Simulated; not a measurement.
C: single-point calculation

C (P6₃/mmc, 10 atoms in the cell), computed with DFT, PBE, plane waves, PAW, no spin polarisation.

The structure was made by a generator, so it may or may not be a known phase. Figures and captions count atoms from 1; the log counts them from 0 in places.

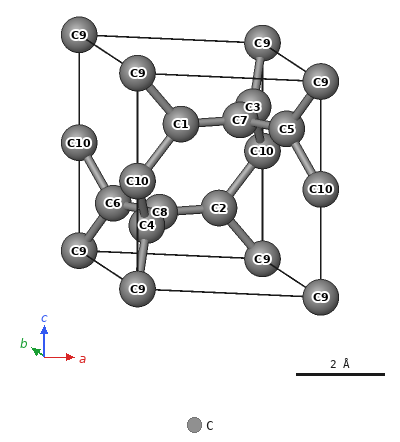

Fig. 1: The structure (ball-and-stick view of the cell of the calculation, seen slightly off an axis; atoms are numbered from 1 in the order of the input). An atom can appear more than once, as a periodic image.

**Input**
```yaml
crystal:
  lattice:
    - [4.2698546977, 0.0, 0.0]
    - [-2.1349273489, 3.6978026387, 0.0]
    - [0.0, 0.0, 5.0383148854]
  atoms:
    - { symbol: C, position: [0.2821641624, 0.1410820812, 0.75] }
    - { symbol: C, position: [0.7178358376, 0.8589179188, 0.25] }
    - { symbol: C, position: [0.8589179188, 0.7178358376, 0.75] }
    - { symbol: C, position: [0.1410820812, 0.2821641624, 0.25] }
    - { symbol: C, position: [0.8589179188, 0.1410820812, 0.75] }
    - { symbol: C, position: [0.1410820812, 0.8589179188, 0.25] }
    - { symbol: C, position: [0.6666666667, 0.3333333333, 0.75] }
    - { symbol: C, position: [0.3333333333, 0.6666666667, 0.25] }
    - { symbol: C, position: [0.0, 0.0, 0.0] }
    - { symbol: C, position: [0.0, 0.0, 0.5] }
basis:
  ecutwfc: 420
kpoints:
  mp_grid: { grid: [8, 8, 5] }
hamiltonian:
  xc: pbe
scf:
  occupations: { method: gaussian, width: 0.1 }
output:
  forces: true
  eigenvalues: true
  stress: true
```

Run on 1 thread of Intel Xeon @ 2.50GHz (Skylake/Cascade Lake), 189 GiB of memory available, shared host.

Launched with:
```bash
dft run input.yaml --threads 1 --pin off --max-ram 2560MiB --backend cpu --events-out ev --progress --plain --runs-dir out
```

**What the program printed**
```
Engine: dft, x86_64-unknown-linux-gnu
Pseudopotentials: kind: paw
Pseudopotential: C, paw, valence charge 4, recommended cutoff 420 eV (normal), C.paw
Functional definition: PBE
  parameter kappa = 0.804
  parameter beta = 0.06672455060314922
  exchange = pbe_x(kappa = kappa, mu = beta*pi^2/3)
  correlation = pbe_c(beta = beta)
Crystal: 10 atoms, lattice volume = 79.550 Å³
Basis set: ecut = 420 eV, 1523 PW (Γ), exchange–correlation on 60×60×72 points (8 copies of the dense FFT grid, shifted against one another)
Bands: 30, of which v1, the nominal top of the filled ones, is band 20 counted from 1 (19 counted from 0)
Symmetry: 24 space group operations
Space group: P63/mmc (ITA 194), of the structure as read, at distance tolerance 4.3e-5 Å
k-points: 30 of 320
Non-local potential: C, projectors of the file, l = 0: 2, l = 1: 2, l = 2: 1
PAW form: soft (Blöchl's): semilocal exchange-correlation on the pseudo side does not see the compensation charge
PAW one-centre angular grid: C, 110 points (default); XC on 64 Gauss nodes
Initial density: superposition of atomic densities (neutral atoms: chi_scale 0, normalization atom), corrected by the library's trained network
Initial wavefunctions: pseudopotential atomic-orbital guess
Functional: x = pbe(κ = 0.804, μ = 0.2195149727645171), c = pbe(β = 0.06672455060314922)
SCF iter   1: F=—  HF=-2487.192207 eV  |F-HF|=—  |Δ(HF+E_count)|=         —  Δρ=1.85e-2  dr2=2.16e-1  ethr=1.77e-3  ⟨swp⟩=6.4  Hψ=4292  notcnv=0  defer=6
preconditioner: auto → LDOS  [metal: Δε(μ)=0.051 eV  Ē_g=13.586 eV  σ=0.100 eV  W_gap=0.28  n_scr=20 (ndim 8)  ℏωp=26.3 eV  f_vac=0.011  D(μ)=1.38/eV (n_scr^D=8)  β→1.0]
SCF iter   2: F=—  HF=-2487.173747 eV  |F-HF|=—  |Δ(HF+E_count)|=   1.85e-2  Δρ=9.75e-3  dr2=1.23e-1  ethr=5.40e-4  ⟨swp⟩=2.0  Hψ=1949  notcnv=0  defer=91
preconditioner: auto → Kerker (q_TF=auto, 2.433 Å⁻¹)  [metal: Δε(μ)=0.048 eV  Ē_g=13.618 eV  σ=0.100 eV  W_gap=0.25  n_scr=20 (ndim 8)  ℏωp=26.3 eV  f_vac=0.000  D(μ)=1.43/eV (n_scr^D=8)  β→0.5]
SCF iter   3: F=—  HF=-2487.131704 eV  |F-HF|=—  |Δ(HF+E_count)|=   4.20e-2  Δρ=2.43e-3  dr2=2.37e-3  ethr=3.07e-4  ⟨swp⟩=2.1  Hψ=1582  notcnv=0  defer=91
SCF iter   4: F=—  HF=-2487.132290 eV  |F-HF|=—  |Δ(HF+E_count)|=   5.86e-4  Δρ=5.36e-4  dr2=2.03e-4  ethr=5.92e-6  ⟨swp⟩=2.0  Hψ=1306  notcnv=0  defer=91
SCF iter   5: F=—  HF=-2487.132436 eV  |F-HF|=—  |Δ(HF+E_count)|=   1.46e-4  Δρ=1.66e-4  dr2=2.22e-5  ethr=5.08e-7  ⟨swp⟩=2.0  Hψ=1353  notcnv=0  defer=91
SCF iter   6: F=—  HF=-2487.132479 eV  |F-HF|=—  |Δ(HF+E_count)|=   4.37e-5  Δρ=5.50e-5  dr2=3.41e-6  ethr=5.56e-8  ⟨swp⟩=2.3  Hψ=1321  notcnv=0  defer=91
SCF iter   7: F=—  HF=-2487.132484 eV  |F-HF|=—  |Δ(HF+E_count)|=   4.65e-6  Δρ=1.31e-5  dr2=1.53e-7  ethr=8.52e-9  ⟨swp⟩=2.1  Hψ=1368  notcnv=0  defer=91
SCF iter   8: F=-2487.132484 eV  HF=-2487.132484 eV  |F-HF|=4.58e-10  |Δ(HF+E_count)|=   1.43e-7  Δρ=4.07e-6  dr2=1.20e-8  ethr=2.50e-10  ⟨swp⟩=11.3  Hψ=3846  notcnv=0
SCF 1 converged in 8 iterations: F = -2487.132484 eV  dr2 = 1.20e-8
  greatest PAW one-centre occupation: 0.653 electrons in one spin orbital (limit 2), on the C atom at site 1 (counted from 0), in its partial waves of l = 0
```

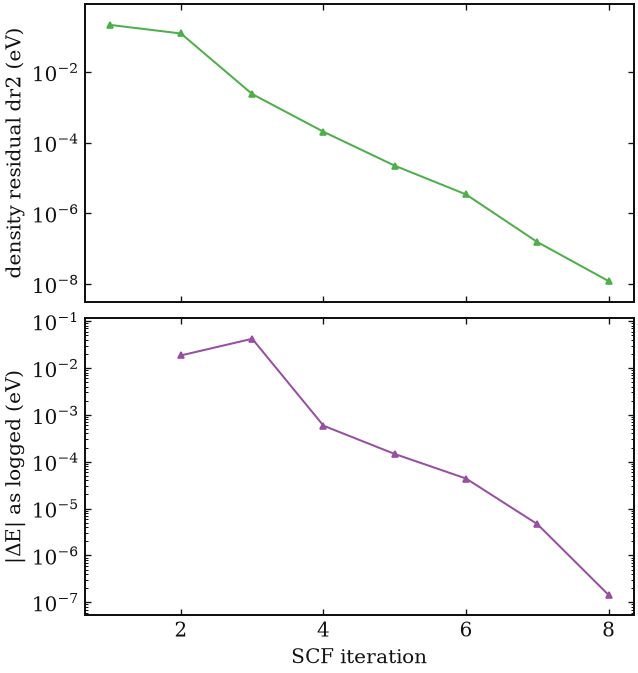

Fig. 2: Convergence of the self-consistent field: density residual dr2 and size of the energy change against the SCF iteration. The residual falls at every step.

```
SCF converged after 8 iterations
Free energy (F): -2487.132484 eV
Harris-Foulkes:  -2487.132484 eV  (|F-HF|=4.58e-10)
Internal energy: -2487.125502 eV  (E = F + TS)
E sigma→0 (E₀):  -2487.128993 eV
Entropy (-TS):   -0.006982 eV (-0.698 meV/atom)
Fermi energy:    9.620273 eV
--- Per-component energies (eV) ---
  E_band       = -19.447776
  E_kinetic    = 896.225882
  E_local      = -1274.611907  (includes V_loc(G=0)·N_el)
  E_nonlocal   = 266.935358
  E_hartree    = 372.076415
  E_xc         = -475.358102
  E_vxc        = -588.925340  (∫ρ·V_xc dr)
  E_paw        = -989.534869  (= ΣΔE_a)
  E_vpaw       = -63.226110  (= ΣTr[D̂ρ^β])
  E_aug_tail   = 0.000082  (compensation charges beyond the density's cutoff)
  E_ewald      = -1282.858360
  E_smearing   = -0.006982  (= −TS)
  E_closure    = 0.000000  (closes the sum)
  Σ components = -2487.132484   (vs F -2487.132484, Δ=0.00e0)
--- Forces (eV/Å), atoms counted from 1 ---
  atom   1  C     -0.07860891    -0.04538488     0.00000000
  atom   2  C      0.07860891     0.04538488     0.00000000
  atom   3  C     -0.00000000     0.09076975     0.00000000
  atom   4  C      0.00000000    -0.09076975     0.00000000
  atom   5  C      0.07860891    -0.04538488     0.00000000
  atom   6  C     -0.07860891     0.04538488     0.00000000
  atom   7  C      0.00000000     0.00000000     0.00000000
  atom   8  C     -0.00000000     0.00000000     0.00000000
  atom   9  C     -0.00000000     0.00000000     0.00000000
  atom  10  C     -0.00000000     0.00000000     0.00000000
  max |Σ_I F_I| component: 4.86e-17 eV/Å
--- Stress (GPa, compression-positive) ---
       -0.818066       0.000000       0.000000
        0.000000      -0.818066       0.000000
        0.000000       0.000000       0.625807
  P = ⅓ Tr σ = -0.3368 GPa (-3.368 kbar)
--- Band table (eV; the first three rows and the last of 30) ---
  k-point 0: bands = ["-13.0343", "-10.2804", "-6.5127", "-6.3474", "-5.9503", "-3.7982", "-3.7982", "-2.1521", "-2.1521", "0.8552", "0.8552", "1.2019", "1.7759", "1.7759", "2.5083", "2.5083", "6.0734", "8.1364", "9.2583", "9.2583", "10.8527", "10.8527", "11.4634", "12.2602", "12.2602", "12.7239", "13.1899", "13.7027", "14.3913", "18.7128"]
  k-point 1: bands = ["-12.8729", "-10.7745", "-6.4677", "-6.0972", "-5.4509", "-3.6596", "-3.6596", "-2.3083", "-2.3083", "0.3110", "0.7760", "0.7760", "1.0288", "1.0288", "3.7566", "3.7566", "6.1739", "7.7231", "8.7885", "8.7885", "10.9071", "10.9071", "12.0984", "12.0984", "12.7185", "13.0183", "13.5581", "13.7640", "14.3201", "18.1959"]
  k-point 2: bands = ["-12.3980", "-11.6511", "-6.3483", "-6.1990", "-3.7139", "-3.2727", "-3.2727", "-2.7471", "-2.7471", "-1.6240", "0.6103", "0.6103", "0.6218", "0.6218", "5.5757", "5.5757", "6.4954", "7.0439", "7.4078", "7.4078", "11.2215", "11.2215", "11.6921", "11.6921", "13.6687", "13.9278", "13.9424", "14.1400", "15.5543", "18.1507"]
  k-point 29: bands = ["-11.9297", "-11.1775", "-7.9196", "-7.8208", "-4.1825", "-4.0204", "-3.3778", "-1.2634", "-1.0188", "-0.9044", "0.4265", "0.5129", "1.9577", "2.0272", "5.1443", "5.3513", "6.2986", "6.6481", "7.3281", "7.4883", "10.3884", "10.4958", "11.2493", "11.5859", "11.8614", "12.1330", "14.9803", "15.9202", "17.6071", "17.6700"]
```

**Summary**

| quantity | value |
| --- | --- |
| outcome | converged |
| space group (tolerance 0.01 Å) | P6₃/mmc (194) |
| electrons treated | 40 |
| free energy | −2487.1325 eV |
| Fermi energy | 9.620 eV |
| gap on the k-point mesh | none (metallic) |
| pressure | −0.34 GPa |
| largest force (length of the vector) | 0.091 eV/Å |
| wall time | 8.5 s |
| peak memory | 0.36 GiB |

Settings chosen away from the usual ones: kpoints.mp_grid.grid set to [8, 8, 5] (from [12, 12, 8]). These settings are looser than, or depart from, a standard set-up, so the numbers are not reference values for this system.
